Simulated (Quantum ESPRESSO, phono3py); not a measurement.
# SrCl2 (Fm-3m): thermal conductivity from displaced supercells

How well does the lattice of SrCl2 conduct heat, and how do the transport settings change the answer?

Measurements to reproduce:
- thermal conductivity 2.3 W/m/K near room temperature (given in “Predicting the lattice thermal conductivity of solids by solving the Boltzmann transport equation: AFLOW - AAPL an automated, accurate and efficient framework”, 2017, arXiv:1611.05481)

Method: DFT PBE, scalar-relativistic, plane waves, GBRV ultrasoft pseudopotentials, in the first sound run; inputs show where later runs differ, in Quantum ESPRESSO 7.5 and phono3py 4.10.0.

## Step 1: Set-up

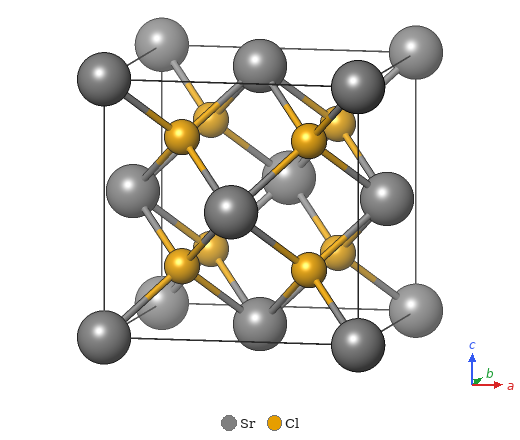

The cell as given, slightly off an axis (strontium grey, chlorine orange). This picture shows the conventional cell, with its axes. Some periodic images of atoms are drawn too.

## Step 2: A first coarse run

Before spending time, one coarse run tells the gap and the pressure of the starting cell.

File probe.in:

```
&CONTROL
  calculation = 'scf'
  prefix      = 'x'
  outdir      = './tmp'
  pseudo_dir  = './pseudo'
  tprnfor     = .true.
  tstress     = .true.
  verbosity   = 'high'
/
&SYSTEM
  ibrav       = 0
  nat         = 3
  ntyp        = 2
  ecutwfc     = 40.0
  ecutrho     = 240.0
  occupations = 'smearing'
  smearing    = 'gaussian'
  degauss     = 0.01
/
&ELECTRONS
  conv_thr         = 1.0d-07
  mixing_beta      = 0.7
  electron_maxstep = 100
/
ATOMIC_SPECIES
 Sr     87.6200  Sr.upf
 Cl     35.4500  Cl.upf
CELL_PARAMETERS angstrom
     0.000000000    3.488350000    3.488350000
     3.488350000    0.000000000    3.488350000
     3.488350000    3.488350000    0.000000000
ATOMIC_POSITIONS crystal
 Sr     0.000000000   0.000000000   0.000000000
 Cl     0.250000000   0.250000000   0.250000000
 Cl     0.750000000   0.750000000   0.750000000
K_POINTS automatic
 4 4 4 0 0 0
```

Run with:

```console
$ OMP_NUM_THREADS=1 mpirun -n 8 pw.x -nk 8 -in probe.in > probe.out
```

The log of the run:

```text
Program PWSCF v.7.5

     This program is part of the open-source Quantum ESPRESSO suite
     for quantum simulation of materials; please cite
         "P. Giannozzi et al., J. Phys.:Condens. Matter 21 395502 (2009);
         "P. Giannozzi et al., J. Phys.:Condens. Matter 29 465901 (2017);
         "P. Giannozzi et al., J. Chem. Phys. 152 154105 (2020);
     in publications or presentations arising from this work. More details at

     Message from routine setup:
     using ibrav=0 with symmetry is DISCOURAGED, use correct ibrav instead

     G-vector sticks info
     --------------------
     sticks:   dense  smooth     PW     G-vecs:    dense   smooth      PW
     Sum        1417     955    283                35845    19603    3119

     Using Slab Decomposition

     bravais-lattice index     =            0
     lattice parameter (alat)  =       9.3225  a.u.
     unit-cell volume          =     572.9105 (a.u.)^3
     number of atoms/cell      =            3
     number of atomic types    =            2
     number of electrons       =        24.00
     number of Kohn-Sham states=           16
     kinetic-energy cutoff     =      40.0000  Ry
     charge density cutoff     =     240.0000  Ry
     scf convergence threshold =      1.0E-07
     mixing beta               =       0.7000
     number of iterations used =            8  plain     mixing
     Exchange-correlation=  SLA  PW   PBX  PBC
                           (   1   4   3   4   0   0   0)

     celldm(1)=   9.322533  celldm(2)=   0.000000  celldm(3)=   0.000000
     celldm(4)=   0.000000  celldm(5)=   0.000000  celldm(6)=   0.000000

     crystal axes: (cart. coord. in units of alat)
               a(1) = (   0.000000   0.707107   0.707107 )
               a(2) = (   0.707107   0.000000   0.707107 )
               a(3) = (   0.707107   0.707107   0.000000 )

     reciprocal axes: (cart. coord. in units 2 pi/alat)
               b(1) = ( -0.707107  0.707107  0.707107 )
               b(2) = (  0.707107 -0.707107  0.707107 )
               b(3) = (  0.707107  0.707107 -0.707107 )

     PseudoPot. # 1 for Sr read from file:
     ./pseudo/Sr.upf
     Pseudo is Ultrasoft + core correction, Zval = 10.0
     Using radial grid of  883 points,  6 beta functions with:
                l(1) =   0
                l(2) =   0
                l(3) =   1
                l(4) =   1
                l(5) =   2
                l(6) =   2
     Q(r) pseudized with  6 coefficients,  rinner =    1.400   1.400   1.400
                                                       1.400   1.400

     PseudoPot. # 2 for Cl read from file:
     ./pseudo/Cl.upf
     Pseudo is Ultrasoft + core correction, Zval =  7.0
     Using radial grid of  909 points,  6 beta functions with:
                l(1) =   0
                l(2) =   0
                l(3) =   1
                l(4) =   1
                l(5) =   2
                l(6) =   2
     Q(r) pseudized with  8 coefficients,  rinner =    1.300   1.300   1.300
                                                       1.300   1.300

     atomic species   valence    mass     pseudopotential
     Sr               10.00    87.62000     Sr( 1.00)
     Cl                7.00    35.45000     Cl( 1.00)

     48 Sym. Ops., with inversion, found

                                    s                        frac. trans.

      isym =  1     identity

 cryst.   s( 1) = (     1          0          0      )
                  (     0          1          0      )
                  (     0          0          1      )

 cart.    s( 1) = (  1.0000000 -0.0000000  0.0000000 )
                  ( -0.0000000  1.0000000  0.0000000 )
                  ( -0.0000000  0.0000000  1.0000000 )

      isym =  2     180 deg rotation - cart. axis [0,0,1]

 cryst.   s( 2) = (     0          1         -1      )
                  (     1          0         -1      )
                  (     0          0         -1      )

 cart.    s( 2) = ( -1.0000000  0.0000000  0.0000000 )
                  (  0.0000000 -1.0000000  0.0000000 )
                  (  0.0000000 -0.0000000  1.0000000 )

      isym =  3     180 deg rotation - cart. axis [0,1,0]

 cryst.   s( 3) = (     0         -1          1      )
                  (     0         -1          0      )
                  (     1         -1          0      )

 cart.    s( 3) = ( -1.0000000 -0.0000000 -0.0000000 )
                  (  0.0000000  1.0000000 -0.0000000 )
                  (  0.0000000  0.0000000 -1.0000000 )

      isym =  4     180 deg rotation - cart. axis [1,0,0]

 cryst.   s( 4) = (    -1          0          0      )
                  (    -1          0          1      )
                  (    -1          1          0      )

 cart.    s( 4) = (  1.0000000  0.0000000 -0.0000000 )
                  ( -0.0000000 -1.0000000 -0.0000000 )
                  ( -0.0000000 -0.0000000 -1.0000000 )

      isym =  5     180 deg rotation - cart. axis [1,1,0]

 cryst.   s( 5) = (    -1          0          1      )
[...]
cart.    s( 5) = ( -0.0000000  1.0000000 -0.0000000 )
[...]
isym =  6     180 deg rotation - cart. axis [1,-1,0]

 cryst.   s( 6) = (     0         -1          0      )
[...]
cart.    s( 6) = (  0.0000000 -1.0000000 -0.0000000 )
[...]
isym =  7      90 deg rotation - cart. axis [0,0,-1]

 cryst.   s( 7) = (     0          1          0      )
[...]
cart.    s( 7) = (  0.0000000  1.0000000  0.0000000 )
[...]
isym =  8      90 deg rotation - cart. axis [0,0,1]

 cryst.   s( 8) = (     1          0         -1      )
[...]
cart.    s( 8) = ( -0.0000000 -1.0000000  0.0000000 )
[...]
isym =  9     180 deg rotation - cart. axis [1,0,1]

 cryst.   s( 9) = (    -1          1          0      )
[...]
cart.    s( 9) = (  0.0000000  0.0000000  1.0000000 )
[...]
isym = 10     180 deg rotation - cart. axis [-1,0,1]

 cryst.   s(10) = (     0          0         -1      )
[...]
cart.    s(10) = ( -0.0000000  0.0000000 -1.0000000 )
[...]
isym = 11      90 deg rotation - cart. axis [0,1,0]

 cryst.   s(11) = (     0          0          1      )
[...]
cart.    s(11) = ( -0.0000000 -0.0000000  1.0000000 )
[...]
isym = 12      90 deg rotation - cart. axis [0,-1,0]

 cryst.   s(12) = (     1         -1          0      )
[...]
End of self-consistent calculation

          k = 0.0000 0.0000 0.0000 (  2445 PWs)   bands (ev):

   -29.6691 -11.6641 -11.6641 -11.6641 -10.1389  -9.2916   1.0440   1.0440
     1.0440   2.8261   2.8261   2.8261   8.5039   9.2685   9.2685  12.4963

     occupation numbers
     1.0000   1.0000   1.0000   1.0000   1.0000   1.0000   1.0000   1.0000
     1.0000   1.0000   1.0000   1.0000   0.0000   0.0000   0.0000   0.0000

          k = 0.1768 0.1768-0.1768 (  2451 PWs)   bands (ev):

   -29.6675 -11.8304 -11.6711 -11.6711  -9.8597  -9.3894   1.2603   1.2603
     1.4085   2.2433   2.5229   2.5229   9.6140   9.6568   9.6568  10.9412

     occupation numbers
     1.0000   1.0000   1.0000   1.0000   1.0000   1.0000   1.0000   1.0000
     1.0000   1.0000   1.0000   1.0000   0.0000   0.0000   0.0000   0.0000

          k =-0.3536-0.3536 0.3536 (  2452 PWs)   bands (ev):

   -29.6659 -11.9544 -11.6780 -11.6780  -9.7411  -9.3564   1.6046   1.6046
     1.6700   1.8468   2.1173   2.1173   9.8909   9.8909  10.6912  11.0084

     occupation numbers
     1.0000   1.0000   1.0000   1.0000   1.0000   1.0000   1.0000   1.0000
     1.0000   1.0000   1.0000   1.0000   0.0000   0.0000   0.0000   0.0000

          k = 0.3536 0.0000 0.0000 (  2429 PWs)   bands (ev):

   -29.6669 -11.8683 -11.6807 -11.6807  -9.7381  -9.4474   1.1432   1.1432
     1.4426   1.9680   2.8338   2.8338   9.2224   9.8305   9.9534  11.6451

     occupation numbers
     1.0000   1.0000   1.0000   1.0000   1.0000   1.0000   1.0000   1.0000
     1.0000   1.0000   1.0000   1.0000   0.0000   0.0000   0.0000   0.0000

          k =-0.1768-0.5303 0.5303 (  2437 PWs)   bands (ev):

[...]
occupation numbers
[...]
k = 0.0000-0.3536 0.3536 (  2437 PWs)   bands (ev):

[...]
occupation numbers
[...]
k =-0.7071 0.0000 0.0000 (  2450 PWs)   bands (ev):

   -29.6648 -12.0176 -11.6974 -11.6974  -9.5928  -9.3733   0.4145   1.2901
     1.2901   2.7644   2.7644   3.1600   8.6727  10.2143  10.7954  11.1790

     occupation numbers
     1.0000   1.0000   1.0000   1.0000   1.0000   1.0000   1.0000   1.0000
     1.0000   1.0000   1.0000   1.0000   0.0000   0.0000   0.0000   0.0000

          k =-0.7071 0.3536 0.0000 (  2468 PWs)   bands (ev):

   -29.6648 -11.8671 -11.8671 -11.6977  -9.4735  -9.4735   0.7012   0.9420
     1.9547   1.9547   2.8522   3.0584   9.3968  10.1832  10.3931  10.3931

     occupation numbers
     1.0000   1.0000   1.0000   1.0000   1.0000   1.0000   1.0000   1.0000
     1.0000   1.0000   1.0000   1.0000   0.0000   0.0000   0.0000   0.0000

     the Fermi energy is     5.4407 ev

!    total energy              =    -137.27955169 Ry
     estimated scf accuracy    <          1.1E-10 Ry
     smearing contrib. (-TS)   =      -0.00000000 Ry
     internal energy E=F+TS    =    -137.27955169 Ry

     The total energy is F=E-TS. E is the sum of the following terms:
     one-electron contribution =     -29.30237660 Ry
     hartree contribution      =      23.31041474 Ry
     xc contribution           =     -37.29990217 Ry
     ewald contribution        =     -93.98768766 Ry

     convergence has been achieved in   8 iterations

     negative rho (up, down):  9.410E-02 0.000E+00

     Forces acting on atoms (cartesian axes, Ry/au):

     atom    1 type  1   force =    -0.00000000    0.00000000   -0.00000000
     atom    2 type  2   force =    -0.00000000   -0.00000000    0.00000000
     atom    3 type  2   force =     0.00000000   -0.00000000    0.00000000
     The non-local contrib.  to forces
     atom    1 type  1   force =    -0.00000000   -0.00000000    0.00000000
     atom    2 type  2   force =     0.00000000    0.00000000    0.00000000
     atom    3 type  2   force =     0.00000000    0.00000000    0.00000000
     The ionic contribution  to forces
     atom    1 type  1   force =    -0.00000000   -0.00000000   -0.00000000
     atom    2 type  2   force =    -0.00000000    0.00000000   -0.00000000
     atom    3 type  2   force =     0.00000000   -0.00000000   -0.00000000
     The local contribution  to forces
     atom    1 type  1   force =    -0.00000000    0.00000000    0.00000000
     atom    2 type  2   force =     0.00000000    0.00000000    0.00000000
     atom    3 type  2   force =     0.00000000    0.00000000    0.00000000
     The core correction contribution to forces
     atom    1 type  1   force =    -0.00000000    0.00000000    0.00000000
     atom    2 type  2   force =     0.00000000   -0.00000000    0.00000000
     atom    3 type  2   force =    -0.00000000   -0.00000000   -0.00000000
     The Hubbard contrib.    to forces
     atom    1 type  1   force =     0.00000000    0.00000000    0.00000000
     atom    2 type  2   force =     0.00000000    0.00000000    0.00000000
     atom    3 type  2   force =     0.00000000    0.00000000    0.00000000
     The SCF correction term to forces
     atom    1 type  1   force =    -0.00000000    0.00000000    0.00000000
     atom    2 type  2   force =     0.00000000   -0.00000000   -0.00000000
     atom    3 type  2   force =    -0.00000000   -0.00000000   -0.00000000

     Total force =     0.000000     Total SCF correction =     0.000000

     Computing stress (Cartesian axis) and pressure

     negative rho (up, down):  9.410E-02 0.000E+00
          total   stress  (Ry/bohr**3)                   (kbar)     P=        9.62
   0.00006539   0.00000000   0.00000000            9.62        0.00        0.00
   0.00000000   0.00006539   0.00000000            0.00        9.62        0.00
   0.00000000   0.00000000   0.00006539            0.00        0.00        9.62

     kinetic stress (kbar)   7408.31     -0.00     -0.00
                               -0.00   7408.31     -0.00
                               -0.00     -0.00   7408.31

     local   stress (kbar)  -5770.71      0.00      0.00
                                0.00  -5770.71      0.00
                                0.00      0.00  -5770.71

     nonloc. stress (kbar)   6660.19      0.00      0.00
                                0.00   6660.19      0.00
                                0.00      0.00   6660.19

     hartree stress (kbar)   1995.12     -0.00      0.00
                               -0.00   1995.12     -0.00
                                0.00     -0.00   1995.12

     exc-cor stress (kbar)   2261.07      0.00     -0.00
                                0.00   2261.07     -0.00
                               -0.00     -0.00   2261.07

     corecor stress (kbar)  -4500.02     -0.00      0.00
                               -0.00  -4500.02     -0.00
                                0.00     -0.00  -4500.02

     ewald   stress (kbar)  -8044.34      0.00      0.00
                                0.00  -8044.34      0.00
                                0.00      0.00  -8044.34

     hubbard stress (kbar)      0.00      0.00      0.00
                                0.00      0.00      0.00
                                0.00      0.00      0.00

     DFT-D   stress (kbar)      0.00      0.00      0.00
[...]
XDM     stress (kbar)      0.00      0.00      0.00
[...]
dft-nl  stress (kbar)      0.00      0.00      0.00
                                0.00      0.00      0.00
                                0.00      0.00      0.00

     TS-vdW  stress (kbar)      0.00      0.00      0.00
                                0.00      0.00      0.00
                                0.00      0.00      0.00

     MDB     stress (kbar)      0.00      0.00      0.00
                                0.00      0.00      0.00
                                0.00      0.00      0.00

     3D-RISM stress (kbar)      0.00      0.00      0.00
                                0.00      0.00      0.00
                                0.00      0.00      0.00

     Writing all to output data dir ./tmp/x.save/ :
     XML data file, charge density, pseudopotentials, collected wavefunctions

   JOB DONE.
```

Run time: 2.8 s. Hardware: 8 MPI ranks of Arm Neoverse V2, shared host; 21 s of CPU time.

A gap read on the k-mesh alone can miss the band edges.

Numbers from this step:

| Property | Result |
| --- | --- |
| volume per atom | 28.30 Å³ |
| pressure | 0.9620 GPa |
| gap on the k-mesh | 5.344 eV |

The start is under 0.96 GPa at this level and looks like an insulator or semiconductor on this mesh.

[end of part 1 of 11]

[Logs are printed without paths, hosts, clocks, repeated set-up lines and the standing remarks that a program may print on its own settings, such as how far it seeks lower states.]

[Hosts, paths, dates, database ids (printed as entryN), source tags and the programs' standing remarks are cut or masked in the printed files.]

[A step with changed settings may run another functional than the one named; its input shows which.]

[Of the runs on displaced cells, only some may be shown.]
